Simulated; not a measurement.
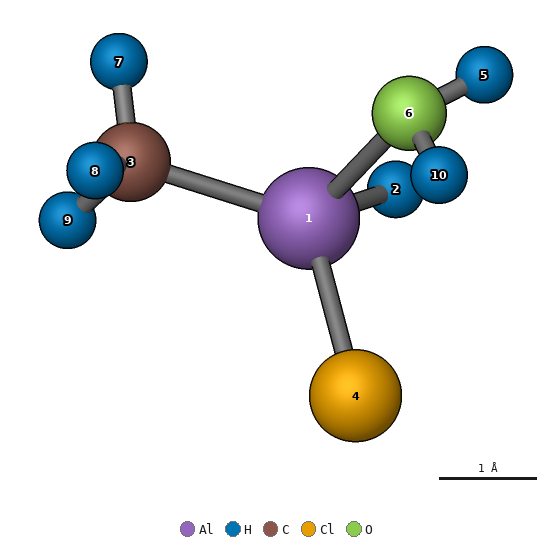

The starting structure (ball-and-stick view, seen at a tilt; atoms are numbered from 1 in the order of the input). Sticks mark near contacts. Bond lengths as drawn: Al–C 1.95 Å, Al–Cl 2.16 Å, Al–H 1.59 Å, Al–O 2.01 Å, C–H 1.09 Å and H–O 0.96 to 0.97 Å.

Run report: CH₆AlClO, nudged elastic band

CH₆AlClO, computed with RKS PBE0-D4/def2-SVP.

Figures and captions count atoms from 1; the log counts them from 0 in places.

Input file
```yaml
crystal:
  periodic: [false, false, false]
  atoms:
    - {symbol: Al, position_ang: [-0.367960, -0.458457, 0.366687]}
    - {symbol: H, position_ang: [-0.154054, -2.011201, 0.648721]}
    - {symbol: C, position_ang: [-0.699561, 0.263202, -1.408909]}
    - {symbol: Cl, position_ang: [-1.273031, 0.629996, 2.001249]}
    - {symbol: H, position_ang: [2.018842, -0.569357, 1.201912]}
    - {symbol: O, position_ang: [1.472323, 0.159334, 0.884685]}
    - {symbol: H, position_ang: [-0.023000, -0.166333, -2.154401]}
    - {symbol: H, position_ang: [-0.581828, 1.350377, -1.435191]}
    - {symbol: H, position_ang: [-1.720462, 0.042815, -1.736407]}
    - {symbol: H, position_ang: [1.328830, 0.759623, 1.631654]}
basis:
  gaussian: {orbitals: def2-SVP}
hamiltonian: {xc: pbe0, dispersion: d4}
neb:
  images: 5
  climbing: true
  max_iterations: 40
  initial_path: idpp
  final_atoms:
    - {symbol: Al, position_ang: [-0.031358, 0.464119, 0.477769]}
    - {symbol: H, position_ang: [0.022460, -1.994470, 0.827316]}
    - {symbol: C, position_ang: [-0.602872, 0.317431, -1.359823]}
    - {symbol: Cl, position_ang: [-1.427715, 0.443189, 2.060059]}
    - {symbol: H, position_ang: [0.730114, -1.869498, 0.605522]}
    - {symbol: O, position_ang: [1.585425, 0.799686, 0.849830]}
    - {symbol: H, position_ang: [0.230579, 0.047545, -2.012799]}
    - {symbol: H, position_ang: [-1.007153, 1.269771, -1.715742]}
    - {symbol: H, position_ang: [-1.391809, -0.429994, -1.474224]}
    - {symbol: H, position_ang: [1.892428, 0.952219, 1.742093]}
```

Run on 4 threads of Intel Xeon @ 2.50GHz, 180 GiB of memory available, shared host.

Launch command:
```bash
dft run in.yaml --threads 4 --pin off --events-out ev --progress --plain --max-ram 9574MiB
```

The program's output
```
Functional definition: PBE0
  name "PBE0"
  cite "Adamo & Barone, J. Chem. Phys. 110, 6158 (1999) doi:10.1063/1.478522"
  cite "Perdew, Burke & Ernzerhof, Phys. Rev. Lett. 77, 3865 (1996) doi:10.1103/PhysRevLett.77.3865"
  parent pbe
  parameter a = 0.25
  parameter kappa = 0.804
  parameter beta = 0.06672455060314922
  exchange = (1 - a)*pbe_x(kappa = kappa, mu = beta*pi^2/3) + a*exact_x
  correlation = pbe_c(beta = beta)
972 factors; integrals over basis functions are off by at most 3.7e-4 eV
mean field evaluation 1: about -22278.1640 eV, gradient 5.7e1 eV
mean field evaluation 2: about -22275.0903 eV, gradient 6.7e1 eV
mean field evaluation 4: about -22285.0981 eV, gradient 2.3e0 eV
mean field evaluation 8: about -22285.1215 eV, gradient 1.1e-1 eV
mean field evaluation 16: about -22285.1216 eV, gradient 2.3e-5 eV
mean field -22285.12155510 eV, -818.9631117521 hartree, gradient 2.3e-5 eV, S^2 0.000000; 0 other end points of the search recorded, 0 dependent functions left out
the calculation of the forces begins
reference -22285.12158354 eV, -818.9631127972 hartree; 25, 25 occupied and 69, 69 virtual orbitals, 972 factors
974 factors; integrals over basis functions are off by at most 4.4e-4 eV
mean field -22285.23257647 eV, -818.9671917121 hartree, gradient 2.0e-5 eV, S^2 0.000000; 0 other end points of the search recorded, 0 dependent functions left out
[... from here on the field's lines of each further geometry are left out, up to the last ...]
WARN: NEB end point (image 0): max|allowed force component| = 2.899e-1 eV/Å (the criterion of neb.relax_end_points is 1.000e-2). That is over neb.f_tol: it is no minimum, so the barrier can be far off. Relax it first
WARN: NEB end point (image 6): max|allowed force component| = 4.183e-1 eV/Å (the criterion of neb.relax_end_points is 1.000e-2). That is over neb.f_tol: it is no minimum, so the barrier can be far off. Relax it first
NEB iter   1: max|band force component| = 3.937e0 eV/Å  barrier→ = 3.3677 eV  barrier← = 3.4806 eV  Δτ_max = 0.2000 Å  (180 SCF iters)
NEB iter   2: max|band force component| = 4.388e0 eV/Å  barrier→ = 1.9834 eV  barrier← = 2.0963 eV  Δτ_max = 0.2000 Å  (143 SCF iters)
NEB iter   3: max|band force component| = 1.371e1 eV/Å  barrier→ = 1.1698 eV  barrier← = 1.2827 eV  Δτ_max = 0.1019 Å  (138 SCF iters)
NEB iter   4: max|band force component| = 4.126e0 eV/Å  barrier→ = 0.7513 eV  barrier← = 0.8642 eV  Δτ_max = 0.1728 Å  (138 SCF iters)
NEB iter   5: max|band force component| = 1.542e0 eV/Å  barrier→ = 0.6967 eV  barrier← = 0.8096 eV  Δτ_max = 0.1266 Å  (138 SCF iters)
NEB iter   6: max|band force component| = 7.733e-1 eV/Å  barrier→ = 0.6409 eV  barrier← = 0.7539 eV  CI = image 3  Δτ_max = 0.1192 Å  (138 SCF iters)
NEB iter   7: max|band force component| = 9.054e-1 eV/Å  barrier→ = 0.7179 eV  barrier← = 0.8308 eV  CI = image 3  Δτ_max = 0.0281 Å  (140 SCF iters)
NEB iter   8: max|band force component| = 1.747e-1 eV/Å  barrier→ = 0.7036 eV  barrier← = 0.8165 eV  CI = image 3  Δτ_max = 0.0328 Å  (140 SCF iters)
NEB iter   9: max|band force component| = 1.213e-1 eV/Å  barrier→ = 0.6999 eV  barrier← = 0.8128 eV  CI = image 3  Δτ_max = 0.0239 Å  (134 SCF iters)
NEB iter  10: max|band force component| = 9.312e-2 eV/Å  barrier→ = 0.6985 eV  barrier← = 0.8114 eV  CI = image 3  Δτ_max = 0.0181 Å  (134 SCF iters)
the calculation of the forces begins
reference -22285.24178701 eV, -818.9675301931 hartree; 25, 25 occupied and 69, 69 virtual orbitals, 974 factors
these checks for a lower state are left out or cut short: stability, starts, cluster_reference, orbital_swaps, neighbouring_geometries, increment
974 factors; integrals over basis functions are off by at most 4.3e-4 eV
mean field -22285.23895051 eV, -818.9674259537 hartree, gradient 1.1e-6 eV, S^2 0.000000; 0 other end points of the search recorded, 0 dependent functions left out
the calculation of the forces begins
reference -22285.23897826 eV, -818.9674269734 hartree; 25, 25 occupied and 69, 69 virtual orbitals, 974 factors
NEB iter  11: max|band force component| = 4.029e-2 eV/Å  barrier→ = 0.6973 eV  barrier← = 0.8102 eV  CI = image 3  CI's point: of a kind that is not told: the force calls were inconclusive, a negative curvature could not be distinguished from the path's own, the only one lies far off the path, or fixed occupations may fill a level only in part  Δτ_max = 0.0000 Å  (882 SCF iters)
```

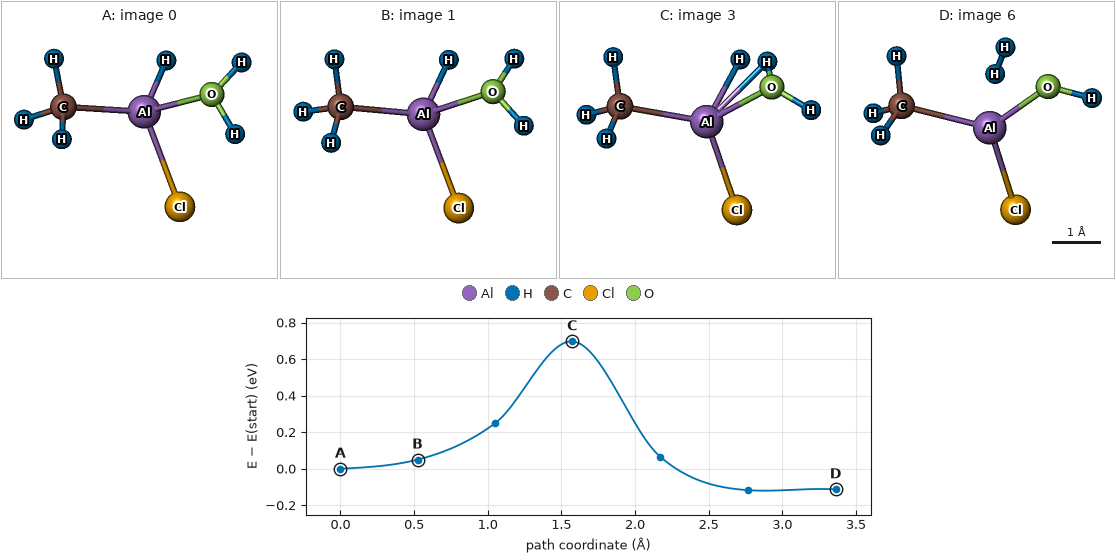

Images of the last band (counted from 0; ball-and-stick, seen at a tilt) above the energy along the path; the line is a cubic interpolation that uses the forces. The highest image is number 3, 0.697 eV above the start and 0.810 eV above the end (the climbing image); the end lies 0.113 eV below the start. The path is 3.36 Å long. The band converged in 11 iterations. The end points carry forces over 0.1 eV/Å, so they aren't fully relaxed minima and the barriers are approximate.

```
Total energy: -22284.57951289 eV, -818.9431920681 hartree
Atom 0 at    -0.239800     0.001141     0.414423 Å, force     0.022332     0.006764     0.016488 eV/Å
Atom 1 at     0.391253    -1.607470     0.845025 Å, force     0.026490     0.020184    -0.011328 eV/Å
Atom 2 at    -0.689569     0.199286    -1.453683 Å, force     0.002762     0.003724    -0.002396 eV/Å
Atom 3 at    -1.529245     0.649832     1.969433 Å, force    -0.003204     0.002230     0.000126 eV/Å
Atom 4 at     1.168726    -0.927672     1.033833 Å, force    -0.025087    -0.026467    -0.002978 eV/Å
Atom 5 at     1.529642     0.269760     0.925145 Å, force    -0.042057    -0.009986     0.019263 eV/Å
Atom 6 at     0.084479    -0.234418    -2.106284 Å, force     0.001121    -0.001097    -0.001266 eV/Å
Atom 7 at    -0.794769     1.264927    -1.717335 Å, force     0.000339    -0.002985     0.000586 eV/Å
Atom 8 at    -1.647415    -0.291149    -1.689767 Å, force    -0.002793    -0.003808    -0.002209 eV/Å
Atom 9 at     1.726797     0.675762     1.779210 Å, force     0.020096     0.011442    -0.016286 eV/Å
Dipole moment:     0.364721     0.002982    -0.006682 e Å
```

The last band as extended XYZ (Å, eV, eV/Å)
```
10
Properties=species:S:1:pos:R:3:forces:R:3 image=0 energy=-22285.27677
Al   -0.3680   -0.4585    0.3667   -0.0620  -0.0476  -0.0992
H    -0.1541   -2.0112    0.6487    0.0177  -0.0491   0.0222
C    -0.6996    0.2632   -1.4089    0.0642  -0.0958   0.2262
Cl   -1.2730    0.6300    2.0012    0.0072   0.0570   0.0911
H     2.0188   -0.5694    1.2019    0.1094  -0.0762   0.0956
O     1.4723    0.1593    0.8847   -0.0594   0.0215  -0.1993
H    -0.0230   -0.1663   -2.1544    0.1731  -0.1107  -0.2033
H    -0.5818    1.3504   -1.4352    0.0296   0.2899  -0.0050
H    -1.7205    0.0428   -1.7364   -0.2678  -0.0613  -0.0854
H     1.3288    0.7596    1.6317   -0.0121   0.0724   0.1571
10
Properties=species:S:1:pos:R:3:forces:R:3 image=1 energy=-22285.22668
Al   -0.3710   -0.3268    0.3822   -0.0156  -0.0549  -0.0040
H    -0.0516   -1.8660    0.6944   -0.0957  -0.0667  -0.0155
C    -0.7153    0.2672   -1.4394   -0.0017  -0.0002   0.0047
Cl   -1.3390    0.7169    2.0011    0.0547   0.0239  -0.0045
H     1.8286   -0.7303    1.1827    0.1413   0.0374   0.0408
O     1.5153    0.1497    0.9227   -0.0183  -0.0100  -0.0055
H     0.0468   -0.1211   -2.1358    0.0007   0.0107  -0.0078
H    -0.7671    1.3605   -1.5632    0.0114   0.0017   0.0340
H    -1.6851   -0.1431   -1.7704   -0.0019   0.0167  -0.0201
H     1.5386    0.6930    1.7257   -0.0749   0.0414  -0.0222
10
Properties=species:S:1:pos:R:3:forces:R:3 image=2 energy=-22285.02848
Al   -0.3446   -0.1908    0.3983   -0.1204  -0.2200  -0.0138
H     0.1546   -1.7046    0.7563   -0.2626  -0.0943  -0.0678
C    -0.7076    0.2515   -1.4529   -0.0149   0.0182  -0.0090
Cl   -1.4628    0.6983    1.9899    0.0546   0.0708  -0.0068
H     1.5032   -0.7943    1.1137    0.4197   0.2083   0.1201
O     1.5485    0.1792    0.9313   -0.0092  -0.0675   0.0257
H     0.0588   -0.1819   -2.1165   -0.0066   0.0176  -0.0077
H    -0.7848    1.3279   -1.6692   -0.0016   0.0197   0.0217
H    -1.6715   -0.2101   -1.7275   -0.0103   0.0233  -0.0542
H     1.7062    0.6246    1.7767   -0.0489   0.0239  -0.0082
10
Properties=species:S:1:pos:R:3:forces:R:3 image=3 energy=-22284.57948
Al   -0.2398    0.0011    0.4144    0.0223   0.0068   0.0165
H     0.3913   -1.6075    0.8450    0.0265   0.0202  -0.0113
C    -0.6896    0.1993   -1.4537    0.0028   0.0037  -0.0024
Cl   -1.5292    0.6498    1.9694   -0.0032   0.0022   0.0001
H     1.1687   -0.9277    1.0338   -0.0251  -0.0265  -0.0030
O     1.5296    0.2698    0.9251   -0.0421  -0.0100   0.0193
H     0.0845   -0.2344   -2.1063    0.0011  -0.0011  -0.0013
H    -0.7948    1.2649   -1.7173    0.0003  -0.0030   0.0006
H    -1.6474   -0.2911   -1.6898   -0.0028  -0.0038  -0.0022
H     1.7268    0.6758    1.7792    0.0201   0.0114  -0.0163
10
Properties=species:S:1:pos:R:3:forces:R:3 image=4 energy=-22285.20990
Al   -0.1391    0.2574    0.4247    0.1455   0.3209   0.0175
H     0.3810   -1.7520    0.8840    0.0004  -0.1998   0.0148
C    -0.6460    0.1796   -1.4408    0.0243  -0.0036   0.0293
Cl   -1.5800    0.6082    1.9371   -0.0292  -0.0771  -0.0029
H     0.9878   -1.2705    1.0112   -0.2164  -0.4519  -0.0597
O     1.5026    0.5566    0.8862   -0.0278   0.3437  -0.0730
H     0.1295   -0.2675   -2.0815    0.0238  -0.0091   0.0253
H    -0.7692    1.2283   -1.7667    0.0038  -0.0184  -0.0302
H    -1.6027   -0.3274   -1.6424    0.0305  -0.0164   0.0845
H     1.7363    0.7873    1.7881    0.0451   0.1117  -0.0056
10
Properties=species:S:1:pos:R:3:forces:R:3 image=5 energy=-22285.39374
Al   -0.1003    0.4256    0.4493    0.0056   0.0146  -0.0040
H     0.1348   -1.9003    0.8174   -0.0223  -0.0125  -0.0085
C    -0.5752    0.2168   -1.4116    0.0020  -0.0043   0.0118
Cl   -1.5915    0.5755    1.9454   -0.0016  -0.0065   0.0068
H     0.8301   -1.5903    0.9038   -0.0120  -0.0364  -0.0142
O     1.5148    0.7444    0.8989   -0.0015   0.0241   0.0019
H     0.2178   -0.2934   -1.9803    0.0101   0.0008   0.0078
H    -0.7150    1.2118   -1.8664   -0.0038   0.0024  -0.0126
H    -1.5177   -0.3364   -1.5475    0.0128  -0.0041   0.0151
H     1.8021    0.9463    1.7910    0.0107   0.0220  -0.0043
10
Properties=species:S:1:pos:R:3:forces:R:3 image=6 energy=-22285.38969
Al   -0.0347    0.4944    0.4461   -0.2082  -0.0791  -0.1906
H    -0.1136   -1.9371    0.9474   -0.4183  -0.0136   0.1034
C    -0.5156    0.2563   -1.4078    0.0741   0.0050   0.2785
Cl   -1.5113    0.6341    1.9474   -0.0921  -0.0019   0.0979
H     0.6098   -1.8571    0.7577    0.4071   0.0657  -0.1205
O     1.5743    0.7828    0.8855    0.1884   0.0070  -0.0346
H     0.3374   -0.0902   -1.9962    0.2324  -0.0938  -0.1542
H    -0.8560    1.2007   -1.8429   -0.0863   0.2534  -0.1008
H    -1.3313   -0.4622   -1.5196   -0.2212  -0.1936  -0.0386
H     1.8410    0.9782    1.7823    0.1242   0.0509   0.1596
```

Summary

- outcome: converged
- barrier, forward: 0.697 eV
- barrier, backward: 0.810 eV
- dipole moment (one image of the band): 1.75 D
- wall time: 4.5 min (CPU time 13 min)
- peak memory: 0.46 GiB
